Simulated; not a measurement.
# WS2: single-point calculation

The run: single-point calculation of WS2 (P-3m1, 12 atoms in the cell). Method and program: DFT, PBE, plane waves, PAW, no spin polarisation.

The structure derives from a Materials Project entry.

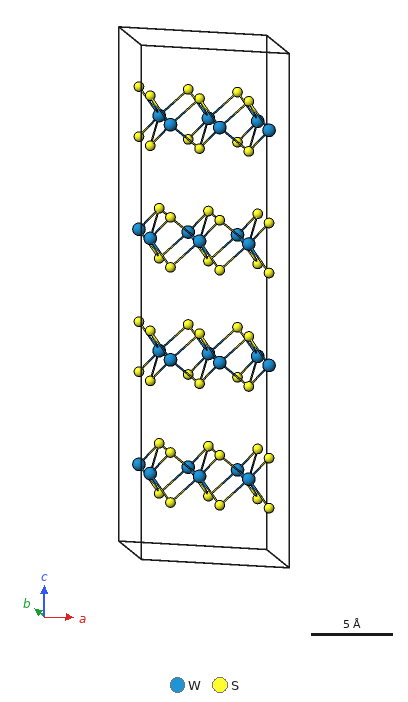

Figure 1. The structure as given in the input (ball-and-stick view of the 3 × 2 repeat of the cell, with the vacuum cut short, seen slightly off an axis). Near neighbours in the crystal (not all of them lie inside the picture): W has 6 S at 2.42 Å; S has 3 W at 2.42 Å.

Summary

- outcome: converged
- space group (tolerance 0.01 Å): P-3m1 (164)
- electrons treated: 104
- free energy: −48765.7608 eV
- Fermi energy: 6.125 eV
- gap on the k-point mesh: 1.87 eV
- pressure: 0.00 GPa
- largest force (length of the vector): 0.001 eV/Å
- hardware: 1 thread of Arm Neoverse V1, 24 GiB of memory available, shared host
- wall time: 68 s
- peak memory: 0.81 GiB

Settings chosen away from the usual ones: kpoints.mp_grid.grid set to [8, 8, 1] (from [12, 12, 1]); scf.algorithm set to direct_min. These settings are looser than, or depart from, a standard set-up, so the numbers are not reference values for this system. Spin–orbit coupling is left out, which matters for W.

Input file
```yaml
crystal:
  lattice:
    - [3.1877847377, 0.0, 0.0]
    - [-1.5938923688, 2.7607025646, 0.0]
    - [0.0, 0.0, 37.833540219]
  atoms:
    - { symbol: W, position: [0.6666666667, 0.3333333333, 0.4025085247] }
    - { symbol: W, position: [0.6666666667, 0.3333333333, 0.7928586572] }
    - { symbol: W, position: [0.3333333333, 0.6666666667, 0.2071413428] }
    - { symbol: W, position: [0.3333333333, 0.6666666667, 0.5974914753] }
    - { symbol: S, position: [0.6666666667, 0.3333333333, 0.1656152177] }
    - { symbol: S, position: [0.6666666667, 0.3333333333, 0.5559653332] }
    - { symbol: S, position: [0.3333333333, 0.6666666667, 0.360982366] }
    - { symbol: S, position: [0.3333333333, 0.6666666667, 0.7513310703] }
    - { symbol: S, position: [0.6666666667, 0.3333333333, 0.2486689297] }
    - { symbol: S, position: [0.6666666667, 0.3333333333, 0.639017634] }
    - { symbol: S, position: [0.3333333333, 0.6666666667, 0.4440346668] }
    - { symbol: S, position: [0.3333333333, 0.6666666667, 0.8343847823] }
basis:
  ecutwfc: 420
kpoints:
  mp_grid: { grid: [8, 8, 1] }
hamiltonian:
  xc: pbe
scf:
  occupations: { method: gaussian, width: 0.02 }
  algorithm: direct_min
output:
  forces: true
  eigenvalues: true
  stress: true
```

Launch command:
```bash
dft run input.yaml --threads 1 --pin off --max-ram 2560MiB --backend cpu --events-out ev --progress --plain --runs-dir out
```

Output
```
Engine: dft, aarch64-unknown-linux-gnu
Pseudopotentials: kind: paw
Pseudopotential: W, paw, valence charge 14, recommended cutoff 420 eV (normal), W.paw
Pseudopotential: S, paw, valence charge 6, recommended cutoff 420 eV (normal), S.paw
Functional definition: PBE
  parameter kappa = 0.804
  parameter beta = 0.06672455060314922
  exchange = pbe_x(kappa = kappa, mu = beta*pi^2/3)
  correlation = pbe_c(beta = beta)
Crystal: 12 atoms, lattice volume = 332.955 Å³
Basis set: ecut = 420 eV, 6559 PW (Γ), exchange–correlation on 48×48×512 points (8 copies of the dense FFT grid, shifted against one another)
Bands: 64, of which v1, the nominal top of the filled ones, is band 52 counted from 1 (51 counted from 0)
Symmetry: 12 space group operations
Space group: P-3m1 (ITA 164), of the structure as read, at distance tolerance 6.9e-5 Å
k-points: 10 of 64
Non-local potential: W, projectors of the file, l = 0: 3, l = 1: 2, l = 2: 2, l = 3: 1
Non-local potential: S, projectors of the file, l = 0: 2, l = 1: 2, l = 2: 2
PAW form: soft (Blöchl's): semilocal exchange-correlation on the pseudo side does not see the compensation charge
PAW one-centre angular grid: W, 590 points (default); XC on 64 Gauss nodes
PAW one-centre angular grid: S, 110 points (default); XC on 64 Gauss nodes
Initial density: superposition of atomic densities (neutral atoms: chi_scale 0, normalization atom), corrected by the library's trained network
Initial wavefunctions: pseudopotential atomic-orbital guess
Functional: x = pbe(κ = 0.804, μ = 0.2195149727645171), c = pbe(β = 0.06672455060314922)
SCF iter   1: F=—  HF=-48765.746139 eV  |F-HF|=—  |Δ(HF+E_count)|=         —  Δρ=4.72e-3  dr2=1.13e-1  ethr=1.77e-3  ⟨swp⟩=6.2  Hψ=2739  notcnv=0
preconditioner: auto → Resta (q_TF=auto, 2.247 Å⁻¹)  ε∞=5.4  [insulator: Δε(μ)=1.844 eV  Ē_g=8.270 eV  σ=0.020 eV  W_gap=1.00  n_scr=26 (ndim 8)  ℏωp=17.3 eV  f_vac=0.342  D(μ)=0.00/eV (n_scr^D=0)  ε∞_Penn≈5.4  vacuum switching on, ρ_ref=5.0e-3 e/Å³]
SCF iter   2: F=—  HF=-48765.772019 eV  |F-HF|=—  |Δ(HF+E_count)|=   2.59e-2  Δρ=1.87e-3  dr2=6.76e-2  ethr=1.09e-4  ⟨swp⟩=5.2  Hψ=1909  notcnv=0  defer=3
iter 3 solved again at ethr=9.88e-7 eV; its pass at ethr=6.50e-5 eV (dr2=1.03e-3 eV) is discarded
SCF iter   3: F=—  HF=-48765.761302 eV  |F-HF|=—  |Δ(HF+E_count)|=   1.07e-2  Δρ=4.76e-4  dr2=1.56e-3  ethr=9.88e-7  ⟨swp⟩=4.5  Hψ=2978  notcnv=0
eigensolver tolerance schedule calibrated: the retry pair's looser diagonalisation under-reported the residual by θ = 0.34 (0.19/decade); ethr = c·dr2/N_el runs at the constant in force after the calibration composes with the one it found (an armed cap, an earlier calibration), c = 2.8e-2
SCF iter   4: F=—  HF=-48765.760826 eV  |F-HF|=—  |Δ(HF+E_count)|=   4.77e-4  Δρ=6.90e-5  dr2=2.04e-5  ethr=4.24e-7  ⟨swp⟩=3.1  Hψ=1484  notcnv=0
SCF iter   5: F=—  HF=-48765.760820 eV  |F-HF|=—  |Δ(HF+E_count)|=   5.78e-6  Δρ=8.70e-6  dr2=3.64e-7  ethr=5.53e-9  ⟨swp⟩=3.5  Hψ=1573  notcnv=0
SCF iter   6: F=-48765.760820 eV  HF=-48765.760820 eV  |F-HF|=1.71e-8  |Δ(HF+E_count)|=   8.32e-8  Δρ=1.90e-6  dr2=2.04e-8  ethr=9.88e-11  ⟨swp⟩=4.4  Hψ=1762  notcnv=0
SCF 1 converged in 6 iterations: F = -48765.760820 eV  dr2 = 2.04e-8
  Residual-converged pass: ⟨swp⟩=3.7  Hψ=1438  notcnv=0  max |occ|·‖R‖ = 6.5e-6 eV (tolerance 6.7e-6 eV)  dr2=2.07e-8  dr2_onsite=5.26e-10  max |Δocc| = 0.0e0
  greatest PAW one-centre occupation: 1.000 electrons in one spin orbital (limit 2), on the W atom at site 2 (counted from 0), in its partial waves of l = 0
SCF converged after 6 iterations
Stability not checked: this state was not tested for a lower state beside it, because a direct minimisation reached the state, and no test of it is asked (direct_minimisation; see scf.lower_state_search)
Free energy (F): -48765.760820 eV
Harris-Foulkes:  -48765.760820 eV  (|F-HF|=1.71e-8)
Internal energy: -48765.760820 eV  (E = F + TS)
E sigma→0 (E₀):  -48765.760820 eV
Fermi energy:    6.125394 eV
--- Per-component energies (eV) ---
  E_band       = -1371.197447
  E_kinetic    = 2659.963002
  E_local      = -49653.255169  (includes V_loc(G=0)·N_el)
  E_nonlocal   = 228.980403
  E_hartree    = 23795.225825
  E_xc         = -1846.546174
  E_vxc        = -1657.260700  (∫ρ·V_xc dr)
  E_paw        = -39052.224727  (= ΣΔE_a)
  E_vpaw       = -540.080029  (= ΣTr[D̂ρ^β])
  E_aug_tail   = -0.000238  (compensation charges beyond the density's cutoff)
  E_ewald      = 15102.096257
  E_smearing   = -0.000000  (= −TS)
  E_closure    = 0.000000  (closes the sum)
  Σ components = -48765.760820   (vs F -48765.760820, Δ=0.00e0)
--- Forces (eV/Å), atoms counted from 1 ---
  atom   1  W      0.00000000     0.00000000    -0.00008594
  atom   2  W      0.00000000     0.00000000     0.00062327
  atom   3  W     -0.00000000    -0.00000000    -0.00062327
  atom   4  W     -0.00000000    -0.00000000     0.00008594
  atom   5  S      0.00000000     0.00000000     0.00078219
  atom   6  S      0.00000000     0.00000000     0.00019626
  atom   7  S     -0.00000000    -0.00000000     0.00006657
  atom   8  S     -0.00000000    -0.00000000     0.00088828
  atom   9  S      0.00000000     0.00000000    -0.00088828
  atom  10  S      0.00000000     0.00000000    -0.00006657
  atom  11  S     -0.00000000    -0.00000000    -0.00019626
  atom  12  S     -0.00000000    -0.00000000    -0.00078219
  max |Σ_I F_I| component: 9.25e-18 eV/Å
--- Stress (GPa, compression-positive) ---
       -0.007285      -0.000000       0.000000
       -0.000000      -0.007285      -0.000000
        0.000000      -0.000000       0.005672
  P = ⅓ Tr σ = -0.0030 GPa (-0.030 kbar)
--- Band table (eV; the first three rows and the last of 10) ---
  k-point 0: bands = ["-68.9309", "-68.9309", "-68.9308", "-68.9308", "-33.2027", "-33.2026", "-33.2026", "-33.2026", "-33.0549", "-33.0549", "-33.0549", "-33.0549", "-33.0549", "-33.0549", "-33.0549", "-33.0549", "-9.6976", "-9.6929", "-9.6877", "-9.6834", "-8.0825", "-8.0727", "-8.0614", "-8.0522", "-1.3456", "-1.3029", "-1.2516", "-1.2084", "2.1936", "2.1936", "2.1939", "2.1939", "2.1942", "2.1942", "2.1943", "2.1943", "2.6996", "2.8394", "3.0190", "3.1809", "3.4170", "3.4170", "3.4178", "3.4178", "3.4186", "3.4186", "3.4192", "3.4192", "4.8387", "4.9558", "5.0875", "5.1883", "7.9060", "7.9060", "7.9063", "7.9063", "7.9066", "7.9066", "7.9068", "7.9068", "8.0505", "8.0505", "8.0537", "8.0537"]
  k-point 1: bands = ["-68.9285", "-68.9285", "-68.9284", "-68.9284", "-33.1939", "-33.1939", "-33.1938", "-33.1938", "-33.1037", "-33.1037", "-33.1037", "-33.1037", "-33.0663", "-33.0663", "-33.0662", "-33.0662", "-9.4469", "-9.4422", "-9.4370", "-9.4328", "-7.9892", "-7.9801", "-7.9697", "-7.9612", "-1.0483", "-1.0059", "-0.9547", "-0.9115", "1.5797", "1.5804", "1.5812", "1.5817", "2.1104", "2.1809", "2.2601", "2.3212", "2.4367", "2.4373", "2.4378", "2.4380", "3.0475", "3.0485", "3.0495", "3.0503", "3.5733", "3.6278", "3.7073", "3.7874", "4.7396", "4.8155", "4.8967", "4.9558", "7.4746", "7.5262", "7.5967", "7.6677", "7.7508", "7.7822", "7.8051", "7.8179", "7.8430", "7.8474", "7.8525", "7.8566"]
  k-point 2: bands = ["-68.9227", "-68.9227", "-68.9227", "-68.9227", "-33.2199", "-33.2199", "-33.2198", "-33.2198", "-33.1726", "-33.1726", "-33.1725", "-33.1725", "-33.0936", "-33.0936", "-33.0936", "-33.0936", "-8.7827", "-8.7783", "-8.7734", "-8.7694", "-7.7445", "-7.7375", "-7.7295", "-7.7230", "-0.4623", "-0.4296", "-0.3907", "-0.3582", "0.5466", "0.5558", "0.5678", "0.5789", "1.1568", "1.1882", "1.2221", "1.2476", "2.3614", "2.3626", "2.3639", "2.3649", "3.0260", "3.0273", "3.0287", "3.0296", "3.2983", "3.3535", "3.4236", "3.4848", "4.1672", "4.1812", "4.1954", "4.2053", "7.1875", "7.2809", "7.4042", "7.5187", "7.5618", "7.5665", "7.5720", "7.5766", "8.0929", "8.1617", "8.2385", "8.2963"]
  k-point 9: bands = ["-68.9128", "-68.9128", "-68.9128", "-68.9128", "-33.3241", "-33.3241", "-33.3241", "-33.3241", "-33.2317", "-33.2317", "-33.2316", "-33.2316", "-33.1361", "-33.1361", "-33.1361", "-33.1361", "-7.3422", "-7.3411", "-7.3400", "-7.3393", "-7.1969", "-7.1958", "-7.1948", "-7.1941", "-0.5897", "-0.5885", "-0.5879", "-0.5829", "-0.5828", "-0.5790", "-0.5780", "-0.5756", "0.7612", "0.7689", "0.7779", "0.7853", "1.4015", "1.4033", "1.4067", "1.4098", "1.7013", "1.7166", "1.7318", "1.7422", "2.7618", "2.7703", "2.7809", "2.7900", "4.8408", "4.8489", "4.8584", "4.8661", "7.1076", "7.1084", "7.1092", "7.1097", "8.3828", "8.4398", "8.5110", "8.5730", "8.8451", "8.8612", "8.8749", "8.8802"]
```
